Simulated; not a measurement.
# MnO2: a trial structure relaxed, part 4 of 4

The task: take a trial cell of MnO2 to zero force and stress.

DFT PBE, scalar-relativistic, plane waves, PAW. Earlier steps stand in the parts before.

## 5. Full relaxation

The end of the coarse run is the new start.

input.yaml

```yaml
crystal:
  lattice:
    - [3.5803599174, 0.0, 0.0]
    - [0.0, 3.5803599174, 0.0]
    - [0.0, 0.0, 23.8]
  atoms:
    - { symbol: Mn, position: [0.0, 0.0, 0.2941176471], spin: 2.58 }
    - { symbol: O, position: [0.0, 0.5, 0.2941176471] }
    - { symbol: O, position: [0.5, 0.0, 0.2941176471] }
  periodic: [true, true, false]
basis:
  ecutwfc: 420
kpoints:
  mp_grid: { grid: [14, 14, 1] }
hamiltonian:
  xc: pbe
scf:
  occupations: { method: gaussian, width: 0.1 }
output:
  forces: true
  stress: true
  eigenvalues: true
  populations: true
  write_density: true
  write_potential: true
  elf: true
  volumetric_format: npy
magnetization:
  spin_polarized: true
relax:
  adjacent_minimum: "off"
  f_tol: 0.01
  max_steps: 80
  cell: { stress_2d_tol: 0.02 }
```

Run with:

```sh
$ dft run input.yaml --threads 1 --pin off --max-ram 2048MiB --backend cpu --events-out ev --progress --plain --runs-dir out
```

Standard output, shortened:

```text
Warning: RAYON_NUM_THREADS=1 ignored (pool sized by the plan → 1); use --threads N
[...]
Pseudopotentials: kind: paw
Pseudopotential: Mn, paw, valence charge 15, recommended cutoff 420 eV (normal), Mn.paw
Pseudopotential: O, paw, valence charge 6, recommended cutoff 420 eV (normal), O.paw
Functional definition: PBE
[...]
Crystal: 3 atoms, lattice volume = 305.092 Å³
Basis set: ecut = 420 eV, 5891 PW (Γ), exchange–correlation on 48×48×320 points (8 copies of the dense FFT grid, shifted against one another)
[...]
WARN: The output density's exchange-correlation potential varies sharply where the density is thin. Do not read a vacuum level from v_tot or v_xc, or from such a field of the output density. On a cell that repeats whose density bears no net charge and no dipole along the vacuum's axis use [...]
  cell:  # Å, volume = 304.6892 Å³
    - [3.577997889438581, -1.2803648467255708e-35, 0.0]
    - [-1.2803648467255708e-35, 3.577997889438581, 0.0]
    - [0.0, 0.0, 23.8]
  atoms:
    - { symbol: Mn, position: [-3.503095636760446e-38, -1.313269478981222e-38, 0.29411764710000005] }
    - { symbol: O, position: [-1.4007968978884615e-37, 0.49999999999999994, 0.29411764710000005] }
    - { symbol: O, position: [0.49999999999999994, 3.3409558876152446e-52, 0.29411764710000005] }
--- Löwdin populations: 3 sites ---
  site symbol       q [e]    m [muB]
     0     Mn     13.6723     2.9458
     1      O      6.6104     0.0039
     2      O      6.6104     0.0039
  spilling = 0.003957 (of n_electrons = 27.000000)
```

Wall time 1.9 min (1 thread of Arm Neoverse V1, shared host); peak memory 0.7 GiB.

The steps of the relaxation:

| step | energy from step 1 (eV/cell) | largest force component (eV/Å) | area (Å²) |
| --- | --- | --- | --- |
| 1 | 0.0000 | 0.0000 | 12.819 |
| 2 | -0.0001 | 0.0000 | 12.812 |
| 3 | -0.0003 | 0.0000 | 12.802 |
| 4 | -0.0001 | 0.0000 | 12.802 |

Step 1 is the start. The plane-wave basis is chosen anew at step 4, where the geometry repeats and the energy can jump.

|  | before | after |
| --- | --- | --- |
| a (Å) | 3.580 | 3.578 |
| b (Å) | 3.580 | 3.578 |
| γ (°) | 90.0 | 90.0 |
| area (Å²/atom) | 4.27 | 4.27 |
| thickness between outermost nuclei (Å) | 0.00 | 0.00 |
| shortest distance (Å) | 1.790 | 1.789 |
| layer group | p4/mmm (No. 61) | p4/mmm (No. 61) |

By site:

| atom | moment in the atom's sphere (μB) | Löwdin electrons |
| --- | --- | --- |
| Mn1 | 2.37 | 13.67 |
| O2 | -0.02 | 6.61 |
| O3 | -0.02 | 6.61 |

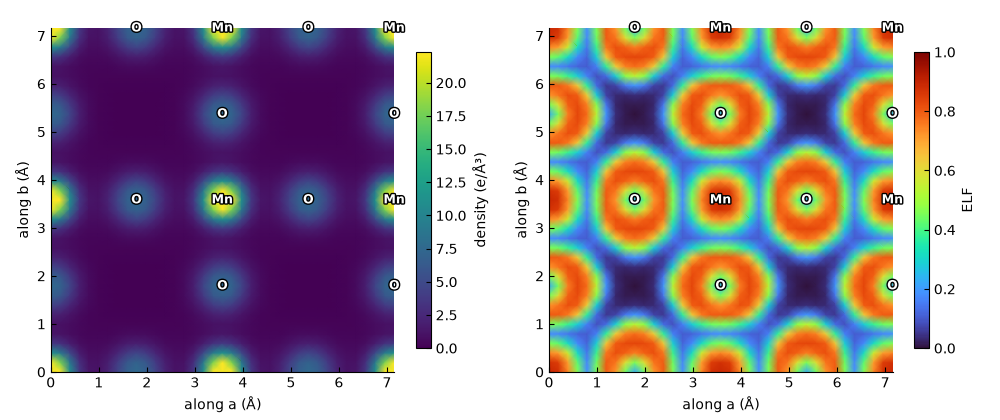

Density (left) and ELF (right) in a lattice plane of the grid's cell (edges 3.58 and 3.58 Å, at 0.294 of the third edge), which holds Mn and O. Only atoms in the plane are labelled; the density scale stops at 22.32 e/Å³. Both are smooth fields of the valence electrons: close to the nuclei they are not physical.

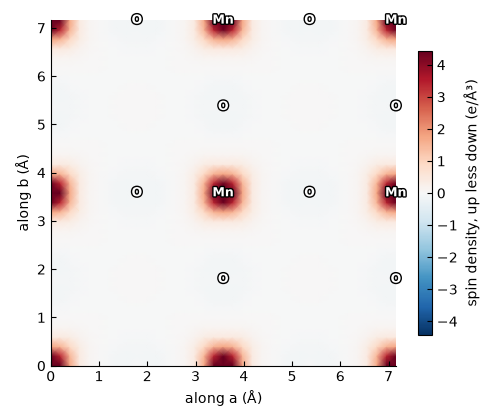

Spin density in a lattice plane of the grid's cell (edges 3.58 and 3.58 Å, at 0.294 of the third edge), which holds Mn and O.

Maxima of ELF outside the ion cores: 0.83 in the shell around O, 0.6 Å from O; 0.82 beside O, off the lines to its neighbours, 0.6 Å from O.

## 6. Summary of results

The summary covers parts 1 to 4. Changes of volume or cell count from the first structure of part 1.

| quantity | value |
| --- | --- |
| symmetry at the end (tolerance 0.05 Å) | layer group p4/mmm (No. 61) |
| relaxed cell | a = 3.578 Å, b = 3.578 Å, γ = 90.0° |
| area | 4.27 Å²/atom |
| thickness between outermost nuclei | 0.00 Å |
| energy over the elements (uncorrected; H, N, O, F and Cl as molecules) | -1.01 eV/atom |
| gap on the mesh | none (metal) |
| total moment | 2.99 μB/cell |

In words: The layer group p4/mmm (No. 61) is kept, and the area per atom shrinks by 32.6 % from the first guess. A negative formation energy is needed for stability but isn't enough; other structures and compounds were not set against it here. No finished test with a distortion of lower symmetry is shown, so the end may be a saddle point. Other magnetic orders were not searched.
